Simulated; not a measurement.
# Atoms in HfO₂

HfO₂ (space group Fm3̄m, No. 225), a = 5.044 Å. This is the relaxed structure, by PBEsol.

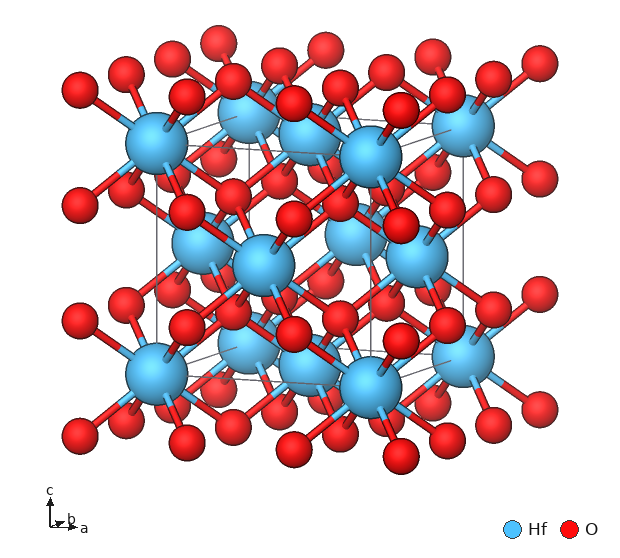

The frame is the conventional cell. Atoms beyond the cell are drawn where they complete the neighbours of those inside.

**How many O atoms surround each Hf, and how are they arranged?** Eight O, at the corners of a regular cube, 2.18 Å away.

**And seen from O: to which atoms is it bound?** To four Hf.

**Which formula do these two numbers give?** Each Hf has 8 bonds to O and each O has 4 to Hf, so there are 8/4 = 2 O for each Hf: HfO₂.

Pure HfO₂ takes this form only at high temperature.

Run time: 2.1 s on 4 threads of Arm Neoverse V1, shared host (cell relaxation, PBEsol, HfO2, 3 atoms, k-mesh 8×8×8, cutoff 420 eV).
